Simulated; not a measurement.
# Charge state −1 of Cl_P in GaP (F-43m)

How does the lattice of GaP (F-43m) respond to Cl_P at charge −1, and which states lie at the filling edge? The model is a cell of 54 host atoms with 1 P taken out and 1 Cl put in.

Main program and level: unnamed code; plane-wave PAW DFT, r2SCAN and HSE06; relaxation and single points of a defect supercell at fixed charge in a uniform background.

## Step 1: Starting point

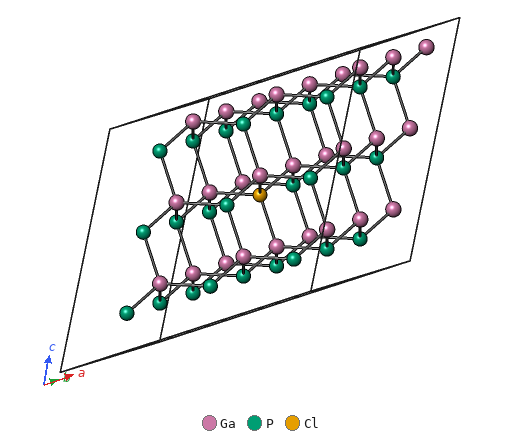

Start, viewed slightly off an axis; gallium pink, phosphorus teal, chlorine orange.

The cell holds 54 atoms: 27 Ga, 26 P and 1 Cl. Cell: a = 11.565 Å, b = 11.565 Å, c = 11.565 Å, α = 60.0°, β = 60.0°, γ = 60.0°. It derives from GaP (space group F-43m). Nearest the centre at fractional (0.583, 0.583, 0.250): Cl26 at 0.00 Å, Ga33 at 2.36 Å, Ga45 at 2.36 Å, Ga49 at 2.36 Å, Ga51 at 2.36 Å, P8 at 3.85 Å, P20 at 3.85 Å, P10 at 3.85 Å. The cell carries charge −1.

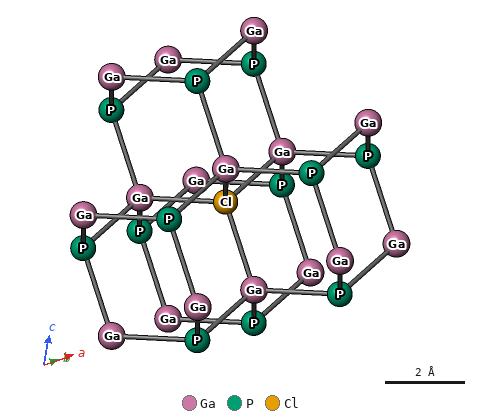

The atoms within 5 Å of the centre.

Coordinates:

```xyz
54
Lattice="0.0000 8.1774 8.1774 8.1774 0.0000 8.1774 8.1774 8.1774 0.0000" Properties=species:S:1:pos:R:3 pbc="T T T"
Ga    0.0000    0.0000    0.0000
P     4.0887    4.0887    4.0887
Ga    2.7258    2.7258    0.0000
P     6.8145    6.8145    4.0887
Ga    5.4517    5.4517    0.0000
P     9.5404    9.5404    4.0887
Ga    2.7258    0.0000    2.7258
P     6.8145    4.0887    6.8145
Ga    5.4516    2.7258    2.7258
P     9.5403    6.8145    6.8145
Ga    8.1774    5.4517    2.7258
P    12.2662    9.5404    6.8145
Ga    5.4517    0.0000    5.4517
P     9.5404    4.0887    9.5404
Ga    8.1774    2.7258    5.4517
P    12.2662    6.8145    9.5404
Ga   10.9033    5.4517    5.4517
P    14.9920    9.5404    9.5404
Ga    0.0000    2.7258    2.7258
P     4.0887    6.8145    6.8145
Ga    2.7258    5.4516    2.7258
P     6.8145    9.5403    6.8145
Ga    5.4517    8.1774    2.7258
P     9.5404   12.2662    6.8145
Ga    2.7258    2.7258    5.4516
Cl    6.8145    6.8145    9.5403
Ga    5.4516    5.4516    5.4516
P     9.5403    9.5403    9.5403
Ga    8.1774    8.1774    5.4516
P    12.2662   12.2662    9.5403
Ga    5.4517    2.7258    8.1774
P     9.5404    6.8145   12.2662
Ga    8.1774    5.4516    8.1774
P    12.2662    9.5403   12.2662
Ga   10.9033    8.1774    8.1774
P    14.9920   12.2662   12.2662
Ga    0.0000    5.4517    5.4517
P     4.0887    9.5404    9.5404
Ga    2.7258    8.1774    5.4517
P     6.8145   12.2662    9.5404
Ga    5.4517   10.9033    5.4517
P     9.5404   14.9920    9.5404
Ga    2.7258    5.4517    8.1774
P     6.8145    9.5404   12.2662
Ga    5.4516    8.1774    8.1774
P     9.5403   12.2662   12.2662
Ga    8.1774   10.9033    8.1774
P    12.2662   14.9920   12.2662
Ga    5.4517    5.4517   10.9033
P     9.5404    9.5404   14.9920
Ga    8.1774    8.1774   10.9033
P    12.2662   12.2662   14.9920
Ga   10.9033   10.9033   10.9033
P    14.9920   14.9920   14.9920
```

Screening for the image-charge correction: ε∞ = 10.68, ε0 = 12.72, computed on the host (DFPT, PBEsol).

The cell's shortest repeat is 11.6 Å.

Spin is on, and the cell's moment is fixed at 1 μB.

## Step 2: Relaxation, r2SCAN

Each atom starts 0.05 Å or so off its site in a random direction: a symmetric start keeps its symmetry, and would miss off-centre moves and Jahn–Teller distortions. Forces are taken on a 2×2×2 shifted mesh. The cell holds 1 electron more than the neutral one, with a uniform background that keeps it neutral on the whole. The electron count is odd, so at least one spin is unpaired; this run locks the moment at 1 μB.

Input file qm1_M1.relax/input.yaml:

```yaml
crystal:
  lattice:
    - [0.0, 2.7258125, 2.7258125]
    - [2.7258125, 0.0, 2.7258125]
    - [2.7258125, 2.7258125, 0.0]
  atoms:
    - { symbol: Ga, position: [0.0, 0.0, 0.0] }
    - { symbol: P, position: [0.75, 0.75, 0.75] }
  supercell: [3, 3, 3]
  defects: [{ substitution: { at: 25, symbol: Cl } }]
total_charge: -1
basis:
  ecutwfc: 500
  xc_grid: 2
hamiltonian:
  xc: r2scan
  pseudopotentials: { kind: paw, paw: { folder: soft_1 } }
kpoints:
  mp_grid: { grid: [2, 2, 2], shift: [0.5, 0.5, 0.5] }
magnetization:
  spin_polarized: true
  initial_magnetization: 1
  spin_locking: { lock_magnetization: hard }
scf:
  occupations: { method: fixed }
  max_iter: 60
output:
  forces: true
  charged_corrections:
    epsilon: 10.68
    static_epsilon: 12.72
    defect_position: [0.583333, 0.583333, 0.25]
relax:
  f_tol: 0.02
  max_steps: 60
  random_displacement: { amplitude: 0.05, seed: 7303 }
checkpoint:
  write: "../qm1_M1.relax.run"
  compress: false
  write_wavefunctions: true
  write_every: 100000
```

Launch:

```bash
$ dft run input.yaml --threads 32 --pin off --max-ram 84787MiB --backend cuda --events-out ev --progress --plain --runs-dir out --max-vram 78GiB
```

Numbers of over 12 decimals in the logs are rounded to 6 here.

The log of the run:

```text
[... repeated set-up lines and file paths are left out, and long positions are rounded to six places ...]
Warning: This run holds its total moment fixed (magnetization.spin_locking.lock_magnetization: hard) and mixes its density by anderson or broyden (scf.mixing.algorithm, typed or taken by auto). [...]
Engine: dft, aarch64-unknown-linux-gnu
Pseudopotentials: kind: paw
Pseudopotential: Ga, paw, valence charge 13, recommended cutoff 500 eV (meta_gga), soft_1/Ga.paw
Pseudopotential: P, paw, valence charge 5, recommended cutoff 500 eV (meta_gga), soft_1/P.paw
Pseudopotential: Cl, paw, valence charge 7, recommended cutoff 500 eV (meta_gga), soft_1/Cl.paw
Functional definition: r2SCAN
  parameter k0 = 0.174
  parameter k1 = 0.065
  parameter a1 = 4.9479
  exchange = r2scan_x(k0 = k0, k1 = k1, a1 = a1)
  correlation = r2scan_c
[...]
Crystal: 54 atoms, lattice volume = 1093.658 Å³
Basis set: ecut = 500 eV, 27725 PW (Γ), exchange–correlation on 180×180×180 points (8 copies of the dense FFT grid, shifted against one another)
Bands: 299, of which v1, the nominal top of the filled ones, is band 245 counted from 1 (244 counted from 0)
Symmetry: 1 space group operations
k-points: 4 of 8 (time reversal used)
Non-local potential: Ga, projectors of the file, l = 0: 2, l = 1: 2, l = 2: 3, l = 3: 1
Non-local potential: P, projectors of the file, l = 0: 2, l = 1: 2, l = 2: 1
Non-local potential: Cl, projectors of the file, l = 0: 2, l = 1: 2, l = 2: 1
PAW form: soft (Blöchl's): semilocal exchange-correlation on the pseudo side does not see the compensation charge
PAW frozen core: Ga, regenerated for the run's functional (the file was generated under x = pbe(κ = 0.804, μ = 0.219515), c = pbe(β = 0.066725))
PAW frozen core: P, regenerated for the run's functional (the file was generated under x = pbe(κ = 0.804, μ = 0.219515), c = pbe(β = 0.066725))
PAW frozen core: Cl, regenerated for the run's functional (the file was generated under x = pbe(κ = 0.804, μ = 0.219515), c = pbe(β = 0.066725))
PAW one-centre angular grid: Ga, 590 points (default); XC on 160 Gauss nodes
PAW one-centre angular grid: P, 302 points (default); XC on 160 Gauss nodes
PAW one-centre angular grid: Cl, 302 points (default); XC on 160 Gauss nodes
Initial density: superposition of atomic densities (chi_scale 0.1, normalization cell, long waves kept (reshape's long-wave potential 0.41 eV rms))
Starting moments: Σ|m| = 1 μB on 54 of 54 sites
Initial wavefunctions: pseudopotential atomic-orbital guess
[...]
Functional: x = r2scan, c = r2scan; τ floored in thin density (d = 2e-4 eV/Å³)
SCF iter   1: F=—  HF=-123184.688824 eV  |Δ(HF+E_count)|=         —  Δρ=2.70e-2 (↑2.61e-2 ↓2.70e-2)  dr2=6.69e1  dr2_τ=2.20e-1  dr2_m=2.16e-2  M=1.000 μB ∫|m|=1.024 μB  Hψ=8924
preconditioner: auto → Resta (q_TF=auto, 2.386 Å⁻¹)  ε∞=4.1  [insulator: Δε(μ)=0.007 eV  Ē_g=14.092 eV  n_scr=258 (ndim 8)  ℏωp=24.8 eV  f_vac=0.000  ε∞_Penn≈4.1]
spin=Collinear: Resta preconditioning applied to the charge; magnetization (m = ρ↑ − ρ↓) channel mixes plain (no charge-response kernel on spin).
SCF iter   2: F=—  HF=-123176.701651 eV  |Δ(HF+E_count)|=    7.99e0  Δρ=1.87e-2 (↑1.87e-2 ↓1.87e-2)  dr2=2.25e1  dr2_τ=3.34e-2  dr2_m=3.01e-3  M=1.000 μB ∫|m|=1.052 μB  Hψ=4656  κ⁻¹=1.0e0(r=1)
[...]
SCF iter  12: F=-123174.870733 eV  HF=-123174.870730 eV  |Δ(HF+E_count)|=   1.67e-6  Δρ=7.98e-6 (↑7.98e-6 ↓7.98e-6)  dr2=1.70e-6  dr2_τ=2.52e-8  dr2_m=4.29e-8  M=1.000 μB ∫|m|=1.077 μB  Hψ=7006
SCF 1 converged in 12 iterations: F = -123174.870733 eV  dr2 = 1.70e-6
  greatest PAW one-centre occupation: 0.994 electrons in one spin orbital (limit 2), on the Ga atom at site 50 (counted from 0), in its partial waves of l = 2
relax step   1: F+E_penalty+E_count = -123174.87073293 eV  Δ(F+E_penalty+E_count) = +0.000e0 eV  max|allowed force component| = 1.198e0 eV/Å  Δτ_max = 0.0000 Å  (12 SCF iters, dr2 threshold 1.00e-5 eV, accepted)
[...]
Starting moments: Σ|m| = 1 μB on 54 of 54 sites; this step starts from the density that it was given
[...]
SCF 2 converged in 8 iterations: F = -123175.993051 eV  dr2 = 1.56e-5
[...]
SCF 3 converged in 9 iterations: F = -123176.246926 eV  dr2 = 2.22e-6
[...]
SCF 4 converged in 8 iterations: F = -123176.326244 eV  dr2 = 7.57e-6
[...]
SCF 5 converged in 11 iterations: F = -123176.325981 eV  dr2 = 1.53e-7
[...]
SCF 6 converged in 12 iterations: F = -123176.335848 eV  dr2 = 3.31e-9
[...]
SCF 7 converged in 9 iterations: F = -123176.339578 eV  dr2 = 1.06e-7
[...]
SCF 8 converged in 8 iterations: F = -123176.340582 eV  dr2 = 3.66e-8
[...]
SCF iter   2: F=-123176.340582 eV  HF=-123176.340582 eV  |Δ(HF+E_count)|=   2.02e-8  Δρ=6.78e-7 (↑6.63e-7 ↓6.78e-7)  dr2=2.03e-8  dr2_τ=6.78e-11  dr2_m=3.96e-11  M=1.000 μB ∫|m|=1.149 μB  Hψ=5016
SCF 9 converged in 2 iterations: F = -123176.340582 eV  dr2 = 2.03e-8
[...]
NSCF: frozen V_eff on 4 k-points
the band table was solved once a step of the walk had ended and its energy, with any forces and stress, was formed, with the checks that follow a solve (8581 applications of the Hamiltonian). They found nothing against the state; [...]
SCF converged after 2 iterations
Stability not checked: this state was not tested for a lower state beside it, because the mixer in use, unlike msr1, does not test its closes by its own steps (another_mixer; see scf.mixing.algorithm and scf.lower_state_search)
Magnetization: 1.0000 μB (245.0000 up, 244.0000 down)
Absolute magnetization: 1.1254 μB (∫|ρ↑−ρ↓|, with the PAW one-centre terms)
Spin contamination: 0.0195 ħ² per cell (⟨S²⟩ above its minimum at these occupations)
Per-site moments (μB) at R_I (Å): [(0.00122306, 0.972109), (0.00125322, 0.973551), (0.000687459, 0.973921), [... 6 left out ...]
Free energy (F): -123176.340582 eV
Harris-Foulkes:  -123176.340582 eV  (|F-HF|=2.18e-8)
Internal energy: -123176.340582 eV  (E = F + TS)
E sigma→0 (E₀):  -123176.340582 eV
Fermi energy:    8.755071 (↑ 8.755071, ↓ 8.704523) eV
--- Per-component energies (eV) ---
  E_band       = -1846.725590
  E_kinetic    = 4961.518756
  E_local      = -45418.287149  (includes V_loc(G=0)·N_el)
  E_nonlocal   = -1597.735893
  E_hartree    = 27525.894481
  E_xc         = -3440.571203
  E_vxc        = -3401.910489  (∫ρ·V_xc dr)
  E_paw        = -69566.536437  (= ΣΔE_a)
  E_vpaw       = -11605.975433  (= ΣTr[D̂ρ^β])
  E_aug_tail   = 0.000853  (compensation charges beyond the density's cutoff)
  E_vtau       = 163.874181  (kinetic-family band-sum trace: ∫τ·v_τ [+ j·A + Jᵃ·Aᵃ] dr)
  E_ewald      = -35620.492921
  E_core_change = -20.131069  (= ΣΔE_core)
  E_smearing   = -0.000000  (= −TS)
  E_closure    = -0.000000  (closes the sum)
  E_deformation_potential = -13.439342  (in the stress; not in F)
  Σ components = -123176.340582   (vs F -123176.340582, Δ=0.00e0)
--- Forces (eV/Å), atoms counted from 1 ---
  atom   1  Ga     0.00006593     0.00204917     0.00009845
  atom   2  P     -0.00010992     0.00111612    -0.00187336
  [... 4 atoms left out ...]
  [... 48 more lines of this table ...]
  max |Σ_I F_I| component: 7.78e-4 eV/Å
--- Charged-cell corrections in eV (Makov–Payne, q = -1.000 e, ε = 12.720) ---
  F (periodic)     = -123176.340582  (uncorrected; the corrections below are reported, never added to it)
  E_corr1          = +0.158677  (monopole, q²α_M/2εL)
  F Makov-Payne    = -123176.181905  (F + E_corr1; no measured alignment; for a localised charge, not one spread in a band: unchecked)
  no potential alignment in this run, which stands beside a crystal: run the host's input off dft write-host-input, and read the two finished runs by dft place-levels (neither reads a slab, a wire or a sheet, whose cell leaves a vacuum)
--- Band table (eV; the first three rows and the last of 8) ---
  k-point 0 ↑: bands = ["-10.2660", "-8.3227", "-8.3225", "-8.3133", "-8.3132", "-8.3096", "-8.3025", "-8.3024", "-8.2970", "-8.2591", [... rest cut ...]
  k-point 1 ↑: bands = ["-10.2660", "-8.3218", "-8.3201", "-8.3142", "-8.3128", "-8.3107", "-8.3041", "-8.3020", "-8.2960", "-8.2666", [... rest cut ...]
--- Relaxed structure (8 steps of the walk, 7 accepted, 0 SCFs on fresh bases) ---
  F+E_penalty+E_count = -123176.34058160 eV   max|allowed force component| = 3.988e-3 eV/Å
  atoms:
    - { symbol: Ga, position: [4.8198605027383244e-5, -0.000254, 0.002055] }
    - { symbol: P, position: [0.249811, 0.249501, 0.251305] }
    [... 4 atoms left out ...]
  [... 48 more lines of this table ...]
```

It took 30 s on 1 × NVIDIA GB200 with 32 threads of Arm Neoverse V2, shared host; peak memory 5.1 GiB.

Step by step:

| step | energy less that of the first step (eV) | largest force component (eV/Å) |
| --- | --- | --- |
| 1 | 0.0000 | 1.1978 |
| 2 | -1.1223 | 0.5630 |
| 3 | -1.3762 | 0.2752 |
| 4 | -1.4555 | 0.0939 |
| 5 | -1.4552 | 0.0895 |
| 6 | -1.4651 | 0.0935 |
| 7 | -1.4688 | 0.0237 |
| 8 | -1.4698 | 0.0040 |

Relaxation step 5 was tried and not accepted.

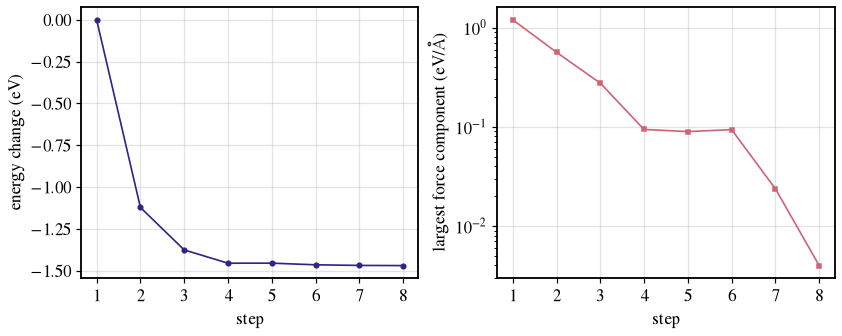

Energy and largest force along the relaxation.

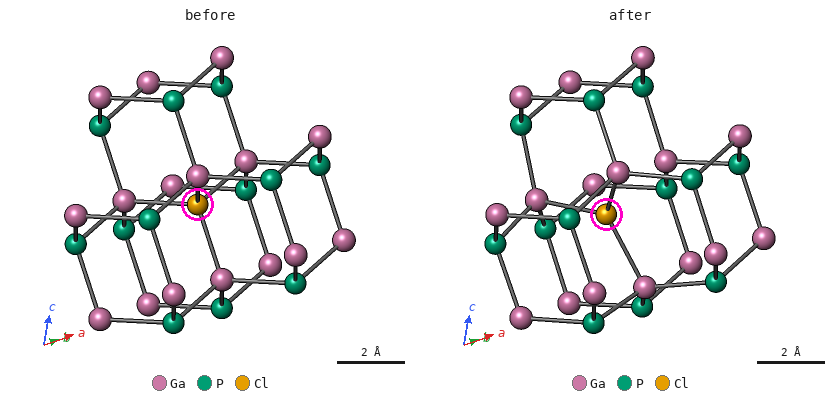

Before and after: the atoms that start within 5 Å of the centre. Cl26, which moves most, is ringed if it is among them.

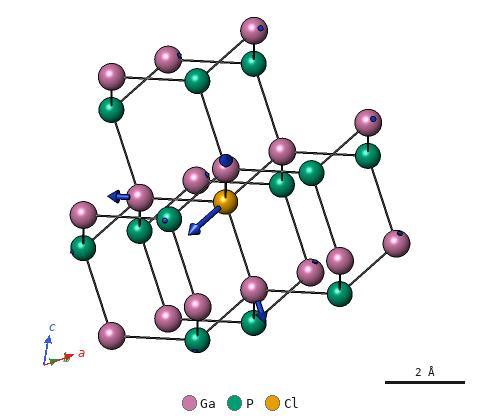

Displacements in the relaxation from the typed sites near the centre, exaggerated, the mean shift taken out; the longest in the cell stands for 0.57 Å.

The atoms that moved most (Å, from the sites as typed, ahead of the random displacement, the mean shift of all atoms taken out):

| atom | dx | dy | dz | length |
| --- | --- | --- | --- | --- |
| Cl26 | -0.327 | -0.327 | -0.327 | 0.567 |
| Ga45 | -0.156 | 0.157 | -0.156 | 0.271 |
| Ga49 | -0.156 | -0.156 | 0.156 | 0.271 |
| Ga33 | 0.156 | -0.156 | -0.156 | 0.270 |
| Ga9 | 0.033 | 0.008 | 0.028 | 0.044 |
| Ga37 | 0.028 | 0.033 | 0.008 | 0.044 |
| Ga21 | 0.008 | 0.033 | 0.028 | 0.044 |
| Ga13 | 0.033 | 0.028 | 0.008 | 0.044 |

The largest force component ends at 0.0040 eV/Å, within the tolerance of 0.02 eV/Å. The energy fell by 1.47 eV, counted from the randomly displaced start.

Neighbours of Cl26 at the end:

| atom | distance (Å) |
| --- | --- |
| Ga33 | 2.500 |
| Ga49 | 2.500 |
| Ga45 | 2.501 |
| Ga51 | 2.918 |
| P8 | 3.447 |
| P30 | 3.447 |
| P20 | 3.447 |
| P36 | 3.906 |
| P48 | 3.906 |
| P22 | 3.906 |
| P10 | 3.906 |
| P38 | 3.906 |
| P14 | 3.906 |

[end of part 1 of 2]

[Logs are printed without paths, hosts, clocks, repeated set-up lines and the standing remarks that a program may print on its own settings, such as how far it seeks lower states.]

[Hosts, paths, dates, database ids (printed as entryN), source tags and the programs' standing remarks are cut or masked in the printed files.]

[A defect's name tells the site on which it was built; relaxed atoms can leave that site.]

[For some hosts the program warned that the k-mesh of the response run may be too coarse for force constants and the static dielectric constant; such warnings are not shown here.]
